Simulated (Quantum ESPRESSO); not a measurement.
**GdB2: exchange couplings by hand from total energies**

Can a spin model with two couplings foretell the energy of a further order of GdB2?

Main program and level: Quantum ESPRESSO 7.5; PBE with U = 3.6 eV on Gd f (atomic projectors); plane waves with SSSP 1.3 efficiency PBE potentials, no spin-orbit coupling.

### 1. The starting structure

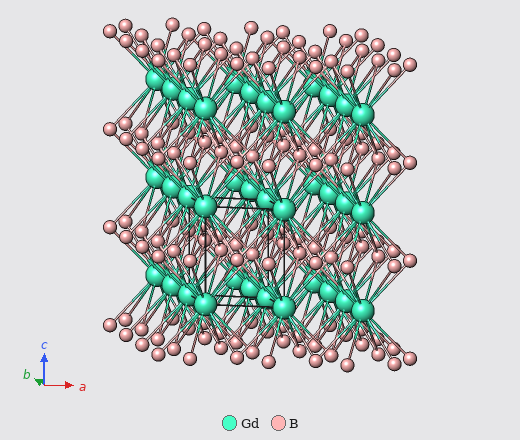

Start, viewed slightly off an axis; gadolinium teal, boron pink. 2×3×2 cells are drawn. Some periodic images of atoms are drawn too.

Coordinates:

```cif
data_structure
_symmetry_space_group_name_H-M 'P 1'
_symmetry_Int_Tables_number 1
_cell_length_a 3.3150
_cell_length_b 3.3150
_cell_length_c 3.9360
_cell_angle_alpha 90.000
_cell_angle_beta 90.000
_cell_angle_gamma 120.000
_cell_volume 37.46
loop_
_atom_site_label
_atom_site_type_symbol
_atom_site_fract_x
_atom_site_fract_y
_atom_site_fract_z
_atom_site_occupancy
Gd1 Gd 0.00000 0.00000 0.00000 1
B2 B 0.33333 0.66667 0.50000 1
B3 B 0.66667 0.33333 0.50000 1
```

The cell comes from the Crystallography Open Database.

### 2. The parallel order

All energies count from this run.

The input, pw.in:

```
&CONTROL
  calculation = 'scf'
  prefix = 'pwscf'
  outdir = './tmp'
  pseudo_dir = './pseudo'
  disk_io = 'nowf'
/
&SYSTEM
  ibrav = 0
  celldm(1) = 8
  nat = 3
  ntyp = 2
  ecutwfc = 50
  ecutrho = 400
  nbnd = 23
  occupations = 'smearing'
  smearing = 'fd'
  degauss = 0.00734986
  nspin = 2
  starting_magnetization(1) = 0.3889
  starting_magnetization(2) = 0
/
&ELECTRONS
  conv_thr = 6d-09
  electron_maxstep = 150
  mixing_beta = 0.3
/
ATOMIC_SPECIES
Gd    157.2500 Gd.paw.z_18.atompaw.wentzcovitch.v1.2.upf
B      10.8100 b_pbe_v1.4.uspp.F.UPF
CELL_PARAMETERS alat
   0.7830552628918    0.0000000000000    0.0000000000000
  -0.3915276314459    0.6781457502207    0.0000000000000
   0.0000000000000    0.0000000000000    0.9297452533159
ATOMIC_POSITIONS crystal
Gd      0.0000000000    0.0000000000    0.0000000000
B       0.3333333333    0.6666666667    0.5000000000
B       0.6666666667    0.3333333333    0.5000000000
K_POINTS automatic
10 10 10 0 0 0
HUBBARD {atomic}
U Gd-4f 3.6000
```

Started as:

```sh
OMP_NUM_THREADS=1 mpirun -n 4 pw.x -nk 4 -in pw.in > pw.out
```

The log of the run:

```text
Program PWSCF v.7.5 starts
     [... lines left out ...]
     number of atoms/cell      =            3
     [... lines left out ...]
     number of electrons       =        24.00
     number of Kohn-Sham states=           23
     kinetic-energy cutoff     =      50.0000  Ry
     charge density cutoff     =     400.0000  Ry
     scf convergence threshold =      6.0E-09
     [... lines left out ...]
     24 Sym. Ops., with inversion, found
     [... lines left out ...]
     number of k points=    84  Fermi-Dirac smearing, width (Ry)=  0.0073
     [... lines left out ...]
     iteration # 11     ecut=    50.00 Ry     beta= 0.30
     [... lines left out ...]
     Magnetic moment per site  (integrated on atomic sphere of radius R)
     atom   1 (R=0.267)  charge= 15.1756  magn=  7.0452
     atom   2 (R=0.186)  charge=  1.5398  magn= -0.0142
     atom   3 (R=0.186)  charge=  1.5398  magn= -0.0142
     [... lines left out ...]
     Tr[ns(  1)] (up, down, total) =   7.00437  0.05394  7.05831
     [... lines left out ...]
     the Fermi energy is    14.1777 ev
!    total energy              =    -696.88174150 Ry
     estimated scf accuracy    <          2.8E-09 Ry
     smearing contrib. (-TS)   =      -0.00291279 Ry
     [... lines left out ...]
     total magnetization       =     7.29 Bohr mag/cell
     absolute magnetization    =     7.37 Bohr mag/cell
     convergence has been achieved in  11 iterations
   JOB DONE.
```

The job ended after 50 s (4 MPI ranks of Intel Xeon Platinum 8259CL at 2.50GHz (Skylake/Cascade Lake), shared host; peak memory 0.75 GiB).

Spin moment in the atom's sphere by atom:

```tsv
atom	spin moment in the atom's sphere (μB)
Gd1	7.05
B2	-0.01
B3	-0.01
```

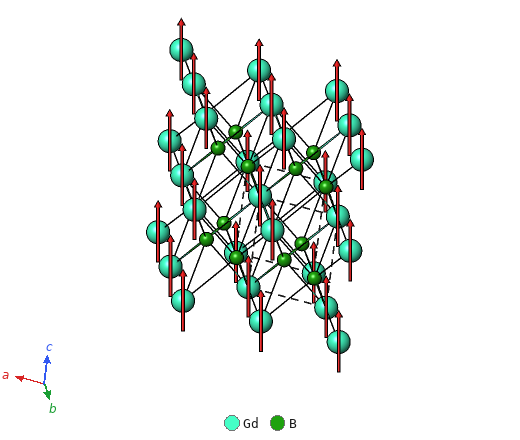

Spin moment in the atom's sphere as arrows, the longest 7.05 μB. Up and down stand for the sign. Arrows give size and sign along the axis of quantisation, drawn up and down the page. 2×2×2 cells are drawn. Some periodic images of atoms are drawn too.

Read from the output:

```yaml
smearing_term_ts: 0.03963 eV
magnetization: 7.291 μB
absolute_magnetization: 7.372 μB
final_state: ferromagnetic
```

### 3. The orders used for the fit

The other orders were run with the same settings, on meshes that hold the same points. Free energies are divided by the number of Gd atoms; q is in fractions of the reciprocal vectors of the first run's cell.

```tsv
order	atoms	mesh	free energy (eV)	eV per Gd	largest moment (μB)
F +	3	10×10×10	-9481.5591	-9481.5591	7.05
AF q=(0,0,1/2) +-	6	10×10×5	-18963.0923	-9481.5462	7.01
AF q=(0,1/2,1/2) +-	6	10×5×10	-18963.0860	-9481.5430	7.00
```

### 4. Counting neighbours

With E = −Σ J e_i·e_j over ordered pairs of unit vectors, turning a neighbour from parallel to opposed costs 2J a Gd atom. So an order lies 2 Σ n J over the parallel one, n being the opposed neighbours in each shell.

```tsv
shell	distance (Å)	neighbours	opposed in AF q=(0,0,1/2) +-	opposed in AF q=(0,1/2,1/2) +-	opposed in AF q=(0,1/2,0) +-
J1	3.31	6	0	4	4
J2	3.94	2	2	2	0
J3	5.15	12	12	4	8
```

Only J1 and J2 are kept.

### 5. Solving

```
2 × 2 × J2 = +12.9 meV    (AF q=(0,0,1/2) +-)
2 × 4 × J1 + 2 × 2 × J2 = +16.1 meV    (AF q=(0,1/2,1/2) +-)
J1 = +0.40 meV
J2 = +3.22 meV
```

### 6. The test

The couplings now give the orders that were left out:

```
2 × 4 × (+0.40) = +3.2 meV    (AF q=(0,1/2,0) +-)
```

The runs themselves:

```tsv
order	atoms	mesh	free energy (eV)	eV per Gd	largest moment (μB)	over the parallel order (meV)	foretold (meV)
AF q=(0,1/2,0) +-	6	10×5×10	-18963.0891	-9481.5446	7.00	+14.6	+3.2
```

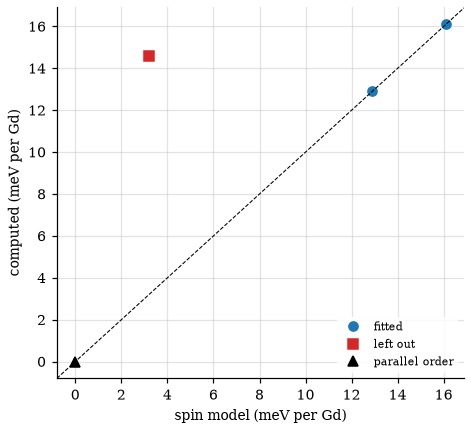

Computed energies of the orders against the model; the dashed line marks agreement.

### 7. What came out

| Property | Result |
| --- | --- |
| J1 (Gd–Gd at 3.31 Å) | 0.4 meV |
| J2 (Gd–Gd at 3.94 Å) | 3.22 meV |
| largest miss on the orders left out | 11 meV |

**Reading.** The model misses the order left out by 11 meV, 71 % of the largest energy difference, so it fails: these couplings alone don't describe the crystal. The largest moment changes by 0.67 % between the orders. Shells that were dropped are folded into the couplings or show in the miss. The 4f shell is half filled, so the spin-only picture is fair. Energies are free energies at an electronic temperature of 1160 K, which lowers moments and differences where the moments are itinerant.

[Logs and program files are shortened in this print: banners, set-up blocks, solver, clock and traceback lines can be left out without a mark of their own.]

[Logs are printed without paths, hosts, clocks, repeated set-up lines and the standing remarks that a program may print on its own settings, such as how far it seeks lower states.]

[Hosts, paths, dates, database ids (printed as entryN), source tags and the programs' standing remarks are cut or masked in the printed files.]

[Where a cell is said to come from a database of computed structures, the database is the Materials Project.]
